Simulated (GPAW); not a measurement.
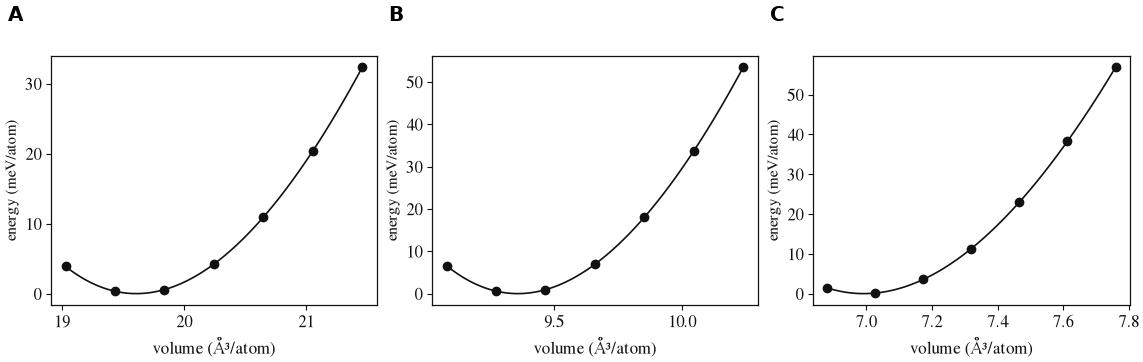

Each panel shows the energy against volume for one of these solids: B, R-3m (No. 166); LiNbO₂, P6_3/mmc (No. 194); MgSe, Fm-3m (No. 225).

Calculation (GPAW 26.7.0): PAW DFT in plane waves, on a grid or in atomic orbitals, no spin polarisation; energies at scaled volumes of the given cell, shape and fractions fixed, counted from the fit's minimum, third-order Birch-Murnaghan fit. Level: LDA.

Q: Which panel belongs to which solid?

A: A is MgSe (energy from 0.34 meV/atom to 32.32 meV/atom, V0 19.61 Å³/atom, B0 69.2 GPa); B is LiNbO₂ (energy from 0.60 meV/atom to 53.43 meV/atom, V0 9.359 Å³/atom, B0 242 GPa); C is B (energy from 0.14 meV/atom to 56.86 meV/atom, V0 6.992 Å³/atom, B0 253 GPa).

For B, limits of the calculation: shape and atomic fractions are frozen while scaling, which makes layered, chain and framework solids too stiff.

For LiNbO₂, limits of the calculation: shape and atomic fractions are frozen while scaling, which makes layered, chain and framework solids too stiff.

Run times: 3 timed runs behind this (LDA equation of state; inputs of 2 to 12 atoms) needed 97 s to 22 min of wall time each, on one thread of Intel Xeon Platinum 8375C (Ice Lake) or Intel Xeon at 2.5 GHz (Skylake/Cascade Lake). The hosts were shared, so the times are rough.
